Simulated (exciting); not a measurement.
Consider SnS, space group Fm-3m.

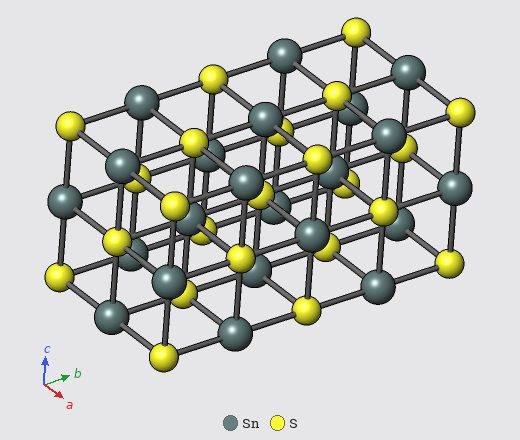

The structure (tin teal, sulfur yellow). 1×2×1 conventional cells are drawn. Some periodic images of atoms are drawn too.

```
Sn S
1.0
     0.00000    2.90000    2.90000
     2.90000    0.00000    2.90000
     2.90000    2.90000    0.00000
Sn S
1 1
Direct
  0.50000 0.50000 0.50000
  0.00000 0.00000 0.00000
```

Absorber: atom 2, with 6 Sn at 2.90 Å (octahedral, site symmetry m-3m). Method: exciting, all-electron LAPW+lo, LDA, exchange and screened direct term (singlet BSE), 4×4×4 shifted k points, 19 conduction bands, |G+q| up to 3 bohr⁻¹ (2.5 in the exchange term), full RPA screening with nempty = 41, Lorentzian half width 0.45 eV.

Question: What does the S L₂,₃ spectrum look like, and is there a bound core exciton?

Bound core exciton? Undecided on this mesh: the first bright state (over 5 % of the brightest) lies at -0.17 eV from the Kohn–Sham onset. Maxima (height): 2.9 eV (0.21), 10.5 eV (1.00) and 14.1 eV (0.93).

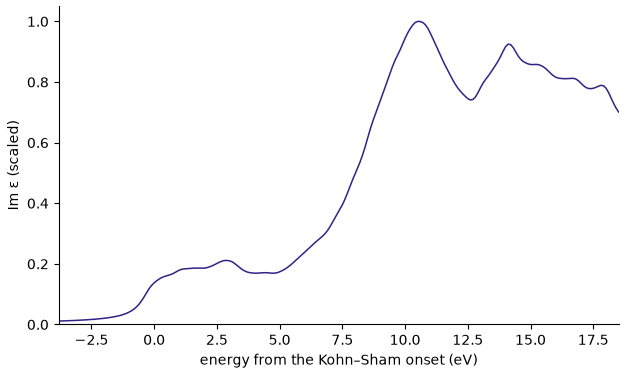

Energy from the Kohn–Sham onset, core level to the lowest empty state found on the meshes used; Im ε in relative units.

Binding energies aren't converged on 64 k points, and fine structure above the first lines is partly noise of the mesh. The kernel cutoff is low for a compact core orbital, so the effect of exchange is a lower bound. The zero comes from the shifted mesh, which comes near the band minimum without meeting it. The conduction states carry no spin here, so the exchange coupling to the spinor core hole is only partly held. The structure is a published determination, not relaxed.

Wall times in the study that this comes from, which may hold more runs than are used here (exciting, LDA, LAPW, SnS, 2 atoms, k-mesh 4×4×4), all on 4 MPI ranks of Arm Neoverse V1, shared host:

| run | empty bands | runs | wall time |
| --- | --- | --- | --- |
| SCF | – | 2 | 14 to 15 s each |
| core-level BSE | 19 | 1 | 14 min |

Each time is that of one step. Some steps read the files of earlier runs, which need not all be listed here.

[Banner, clock and machine lines of the logs are left out without a mark of their own.]

[Logs are printed without paths, hosts, clocks, repeated set-up lines and the standing remarks that a program may print on its own settings, such as how far it seeks lower states.]

[Hosts, paths, dates, database ids (printed as entryN), source tags and the programs' standing remarks are cut or masked in the printed files.]
